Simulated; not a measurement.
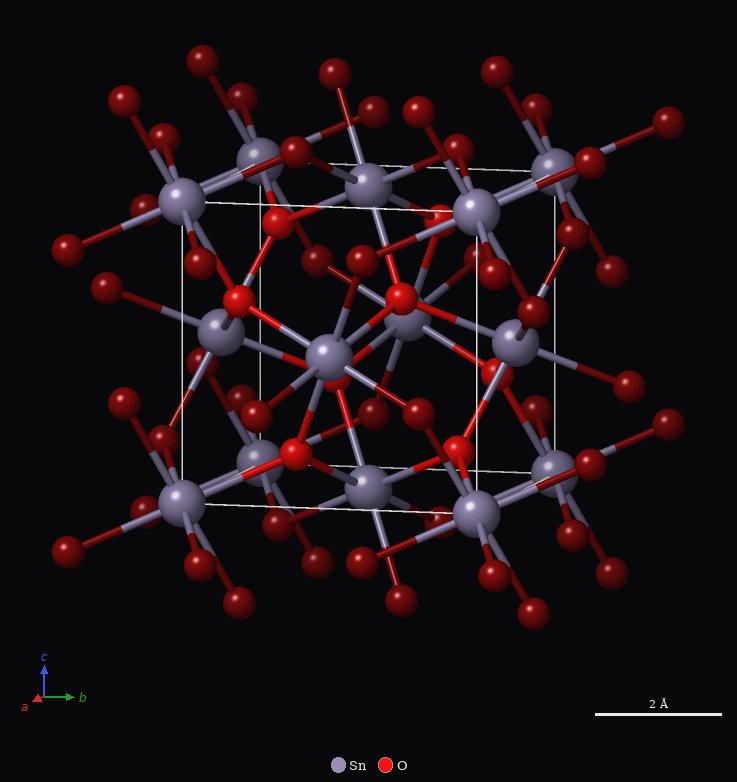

**Figure 1.** The input geometry (ball-and-stick view of the cell of the calculation, seen slightly off an axis; neighbours outside the cell are drawn fainter).

**Run report: SnO2, band-structure calculation**

- system: SnO2 (Pa-3, 12 atoms in the cell)
- method: DFT PBEsol, scalar-relativistic, plane waves, PAW, no spin polarisation

The structure derives from a Materials Project entry.

### The input
```yaml
crystal:
  lattice:
    - [4.8656895671, 0.0, 0.0]
    - [0.0, 4.8656895671, 0.0]
    - [0.0, 0.0, 4.8656895671]
  atoms:
    - { symbol: Sn, position: [0.0, 0.5, 0.5] }
    - { symbol: Sn, position: [0.5, 0.5, 0.0] }
    - { symbol: Sn, position: [0.5, 0.0, 0.5] }
    - { symbol: Sn, position: [0.0, 0.0, 0.0] }
    - { symbol: O, position: [0.3458863674, 0.1541136326, 0.8458863674] }
    - { symbol: O, position: [0.1541136326, 0.8458863674, 0.3458863674] }
    - { symbol: O, position: [0.8458863674, 0.3458863674, 0.1541136326] }
    - { symbol: O, position: [0.6541136326, 0.6541136326, 0.6541136326] }
    - { symbol: O, position: [0.3458863674, 0.3458863674, 0.3458863674] }
    - { symbol: O, position: [0.1541136326, 0.6541136326, 0.8458863674] }
    - { symbol: O, position: [0.8458863674, 0.1541136326, 0.6541136326] }
    - { symbol: O, position: [0.6541136326, 0.8458863674, 0.1541136326] }
basis:
  ecutwfc: 420
kpoints:
  mp_grid: { grid: [6, 6, 6] }
  band_path:
    path:
      - [[0.0, 0.0, 0.0], [0.0, 0.5, 0.0], [0.5, 0.5, 0.0], [0.0, 0.0, 0.0], [0.5, 0.5, 0.5], [0.0, 0.5, 0.0]]
      - [[0.5, 0.5, 0.5], [0.5, 0.5, 0.0], [0.5, 0.0, 0.0]]
    npoints: 12
hamiltonian:
  xc: pbesol
scf:
  occupations: { method: gaussian, width: 0.02 }
  n_extra_bands: 6
output:
  forces: true
  stress: true
  eigenvalues: true
```

Launched with:
```bash
dft run input.yaml --threads 4 --pin off --max-ram 10240MiB --backend cpu --events-out ev --progress --plain --runs-dir out
```

### Output
```
scf.n_extra_bands = 6 over 52 filled bands (N_el = 104.0): the run solves 58 bands
Engine: dft, x86_64-unknown-linux-gnu
Pseudopotentials: kind: paw
Pseudopotential: Sn, paw, valence charge 14, recommended cutoff 420 eV (normal), Sn.paw
Pseudopotential: O, paw, valence charge 6, recommended cutoff 420 eV (normal), O.paw
Functional definition: PBEsol
  exchange = pbesol_x
  correlation = pbesol_c
Crystal: 12 atoms, lattice volume = 115.195 Å³
Basis set: ecut = 420 eV, 2301 PW (Γ), exchange–correlation on 72×72×72 points (8 copies of the dense FFT grid, shifted against one another)
Bands: 58, of which v1, the nominal top of the filled ones, is band 52 counted from 1 (51 counted from 0)
Symmetry: 24 space group operations
Space group: Pa-3 (ITA 205), of the structure as read, at distance tolerance 4.9e-5 Å
k-points: 24 of 216
Non-local potential: Sn, projectors of the file, l = 0: 2, l = 1: 2, l = 2: 2, l = 3: 2
Non-local potential: O, projectors of the file, l = 0: 2, l = 1: 2, l = 2: 1
PAW form: soft (Blöchl's): semilocal exchange-correlation on the pseudo side does not see the compensation charge
PAW frozen core: Sn, regenerated for the run's functional, and the local potential with it (the file was generated under x = pbe(κ = 0.804, μ = 0.2195149727645171), c = pbe(β = 0.06672455060314922))
PAW frozen core: O, regenerated for the run's functional, and the local potential with it (the file was generated under x = pbe(κ = 0.804, μ = 0.2195149727645171), c = pbe(β = 0.06672455060314922))
PAW one-centre angular grid: Sn, 590 points (default); XC on 64 Gauss nodes
PAW one-centre angular grid: O, 110 points (default); XC on 64 Gauss nodes
Initial density: superposition of atomic densities (neutral atoms: chi_scale 0, normalization atom), corrected by the library's trained network
Initial wavefunctions: pseudopotential atomic-orbital guess
Functional: x = pbesol(κ = 0.804, μ = 0.12345679012345678), c = pbesol(β = 0.046)
SCF iter   1: F=—  HF=-28283.019650 eV  |F-HF|=—  |Δ(HF+E_count)|=         —  Δρ=1.92e-2  dr2=3.16e-1  ethr=1.77e-3  ⟨swp⟩=7.1  Hψ=6052  notcnv=0
preconditioner: auto → Resta (q_TF=auto, 2.682 Å⁻¹)  ε∞=4.5  [insulator: Δε(μ)=2.360 eV  Ē_g=18.809 eV  σ=0.020 eV  W_gap=1.00  n_scr=32 (ndim 8)  ℏωp=35.3 eV  f_vac=0.000  D(μ)=0.00/eV (n_scr^D=0)  ε∞_Penn≈4.5]
SCF iter   2: F=—  HF=-28282.928038 eV  |F-HF|=—  |Δ(HF+E_count)|=   9.16e-2  Δρ=3.58e-3  dr2=8.65e-3  ethr=3.04e-4  ⟨swp⟩=2.1  Hψ=2298  notcnv=0  defer=48
SCF iter   3: F=—  HF=-28282.926609 eV  |F-HF|=—  |Δ(HF+E_count)|=   1.43e-3  Δρ=1.65e-3  dr2=1.80e-3  ethr=8.32e-6  ⟨swp⟩=2.0  Hψ=2563  notcnv=0  defer=48
SCF iter   4: F=—  HF=-28282.926471 eV  |F-HF|=—  |Δ(HF+E_count)|=   1.39e-4  Δρ=2.99e-4  dr2=7.95e-5  ethr=1.73e-6  ⟨swp⟩=2.1  Hψ=2166  notcnv=0  defer=48
SCF iter   5: F=—  HF=-28282.926484 eV  |F-HF|=—  |Δ(HF+E_count)|=   1.29e-5  Δρ=6.24e-5  dr2=3.03e-6  ethr=7.65e-8  ⟨swp⟩=2.4  Hψ=2429  notcnv=0  defer=48
SCF iter   6: F=-28282.926485 eV  HF=-28282.926485 eV  |F-HF|=7.37e-9  |Δ(HF+E_count)|=   1.27e-6  Δρ=6.48e-6  dr2=3.41e-8  ethr=9.62e-11  ⟨swp⟩=9.8  Hψ=7390  notcnv=0
SCF 1 converged in 6 iterations: F = -28282.926485 eV  dr2 = 3.41e-8
  greatest PAW one-centre occupation: 0.998 electrons in one spin orbital (limit 2), on the Sn atom at site 2 (counted from 0), in its partial waves of l = 2
NSCF: frozen V_eff on 86 k-points
SCF converged after 6 iterations
Free energy (F): -28282.926485 eV
Harris-Foulkes:  -28282.926485 eV  (|F-HF|=7.37e-9)
Internal energy: -28282.926485 eV  (E = F + TS)
E sigma→0 (E₀):  -28282.926485 eV
Fermi energy:    14.438235 eV
--- Per-component energies (eV) ---
  E_band       = 148.623679
  E_kinetic    = 2205.606340
  E_local      = -4204.261922  (includes V_loc(G=0)·N_el)
  E_nonlocal   = 284.391070
  E_hartree    = 2396.253693
  E_xc         = -2100.529345
  E_vxc        = -1141.084210  (∫ρ·V_xc dr)
  E_paw        = -17535.906982  (= ΣΔE_a)
  E_vpaw       = -1788.564779  (= ΣTr[D̂ρ^β])
  E_aug_tail   = 0.020136  (compensation charges beyond the density's cutoff)
  E_ewald      = -9329.921137
  E_core_change = 1.421662  (= ΣΔE_core)
  E_smearing   = -0.000000  (= −TS)
  E_closure    = 0.000000  (closes the sum)
  Σ components = -28282.926485   (vs F -28282.926485, Δ=0.00e0)
--- Forces (eV/Å), atoms counted from 1 ---
  atom   1  Sn     0.00000000    -0.00000000    -0.00000000
  atom   2  Sn     0.00000000    -0.00000000     0.00000000
  atom   3  Sn     0.00000000    -0.00000000    -0.00000000
  atom   4  Sn     0.00000000    -0.00000000     0.00000000
  atom   5  O     -0.00037874     0.00037874    -0.00037874
  atom   6  O      0.00037874    -0.00037874    -0.00037874
  atom   7  O     -0.00037874    -0.00037874     0.00037874
  atom   8  O      0.00037874     0.00037874     0.00037874
  atom   9  O     -0.00037874    -0.00037874    -0.00037874
  atom  10  O      0.00037874     0.00037874    -0.00037874
  atom  11  O     -0.00037874     0.00037874     0.00037874
  atom  12  O      0.00037874    -0.00037874     0.00037874
  max |Σ_I F_I| component: 4.39e-17 eV/Å
--- Stress (GPa, compression-positive) ---
       44.489019      -0.000000       0.000000
       -0.000000      44.489019       0.000000
        0.000000       0.000000      44.489019
  P = ⅓ Tr σ = 44.4890 GPa (444.890 kbar)
--- Band table (eV; the first three rows and the last of 24) ---
  k-point 0: bands = ["-8.0642", "-8.0642", "-8.0642", "-7.2390", "-6.7004", "-6.7004", "-6.7004", "-6.6024", "-6.6024", "-6.4751", "-6.4751", "-6.4751", "-6.3506", "-6.3506", "-6.3506", "-6.2352", "-6.2352", "-6.2225", "-6.2225", "-6.2225", "-6.1062", "-4.6105", "-4.6105", "-4.6105", "-3.3111", "-1.8012", "-1.8012", "-1.8012", "5.5695", "5.5695", "5.5695", "6.9528", "6.9528", "6.9528", "7.5339", "7.5339", "10.0246", "10.0246", "10.0246", "10.6052", "10.6052", "10.6052", "11.1190", "12.0045", "12.0045", "12.0045", "12.5180", "12.5447", "12.5447", "13.0396", "13.0396", "13.0396", "15.6826", "20.9313", "20.9313", "20.9313", "21.8311", "21.8311"]
  k-point 1: bands = ["-8.0157", "-8.0098", "-8.0038", "-7.1488", "-6.7881", "-6.7803", "-6.7591", "-6.6884", "-6.6007", "-6.4787", "-6.4625", "-6.4616", "-6.4025", "-6.3738", "-6.3591", "-6.2695", "-6.2397", "-6.2382", "-6.2340", "-6.2263", "-6.1036", "-4.8366", "-4.3773", "-4.3280", "-3.2391", "-1.9320", "-1.8895", "-1.8440", "5.2342", "5.3352", "5.8170", "7.0747", "7.0797", "7.2810", "7.4756", "8.0678", "9.8114", "9.8517", "10.2094", "10.2384", "10.6611", "10.7994", "10.9489", "11.9041", "12.0057", "12.0993", "12.2103", "12.4661", "12.5923", "12.9094", "13.0079", "13.0658", "16.3117", "20.2835", "20.5076", "20.6948", "21.9680", "22.0303"]
  k-point 2: bands = ["-7.8889", "-7.8734", "-7.8259", "-7.1986", "-7.0138", "-7.0007", "-6.8002", "-6.6600", "-6.5968", "-6.4836", "-6.4275", "-6.4275", "-6.4161", "-6.4049", "-6.3910", "-6.3183", "-6.2692", "-6.2630", "-6.2499", "-6.2369", "-6.0618", "-5.3536", "-3.8712", "-3.7008", "-3.1565", "-2.3459", "-2.0695", "-1.9619", "4.8219", "4.9376", "6.5570", "7.2485", "7.3901", "7.4005", "8.0155", "8.8834", "9.2688", "9.3914", "9.5087", "10.5967", "10.7596", "10.9029", "11.0592", "11.1797", "11.8474", "11.9813", "12.2694", "12.4620", "12.5247", "12.8414", "12.9866", "13.1074", "17.5042", "19.6315", "19.7046", "20.1012", "22.0531", "22.0886"]
  k-point 23: bands = ["-7.8762", "-7.8762", "-7.8762", "-7.8762", "-6.6482", "-6.6482", "-6.6482", "-6.6482", "-6.4756", "-6.4756", "-6.4756", "-6.4756", "-6.2957", "-6.2957", "-6.2957", "-6.2957", "-6.2547", "-6.2547", "-6.2547", "-6.2547", "-4.7329", "-4.7329", "-4.7329", "-4.7329", "-2.9093", "-2.9093", "-2.9093", "-2.9093", "6.7954", "6.7954", "6.7954", "6.7954", "8.3884", "8.3884", "8.3884", "8.3884", "8.9360", "8.9360", "8.9360", "8.9360", "10.9328", "10.9328", "10.9328", "10.9328", "12.0081", "12.0081", "12.0081", "12.0081", "12.5261", "12.5261", "12.5261", "12.5261", "20.1071", "20.1071", "20.1071", "20.1071", "21.5749", "21.5749"]
```

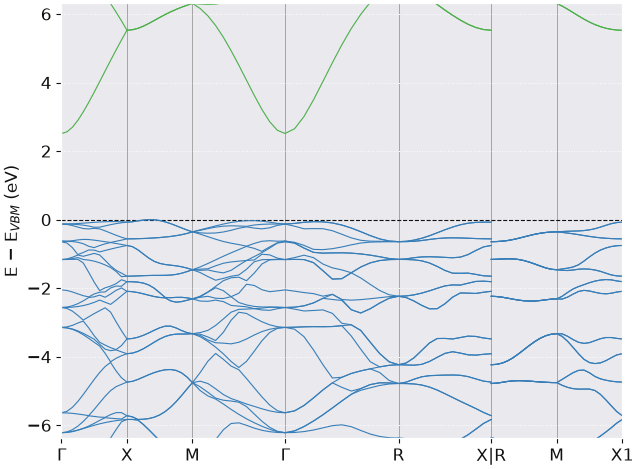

**Figure 2.** Band structure along Γ–X–M–Γ–R–X|R–M–X1, with energies from the valence-band top. There is a gap of 2.51 eV on this path, indirect, from between X and M to Γ.

### Summary

```tsv
quantity	value
outcome	converged
space group (tolerance 0.01 Å)	Pa-3 (205)
electrons treated	104
free energy	−28282.9265 eV
Fermi energy	14.438 eV
gap on the k-point mesh	2.49 eV
gap on the band path	2.51 eV
pressure	44.49 GPa
largest force (length of the vector)	0.001 eV/Å
hardware	4 threads of Intel Xeon @ 2.50GHz (Skylake/Cascade Lake), 12 GiB of memory available, shared host
wall time	7.4 s (CPU time 27 s)
peak memory	0.65 GiB
```

### Remarks

The cell is under a pressure of 44 GPa at this level, so it is not at its equilibrium volume.
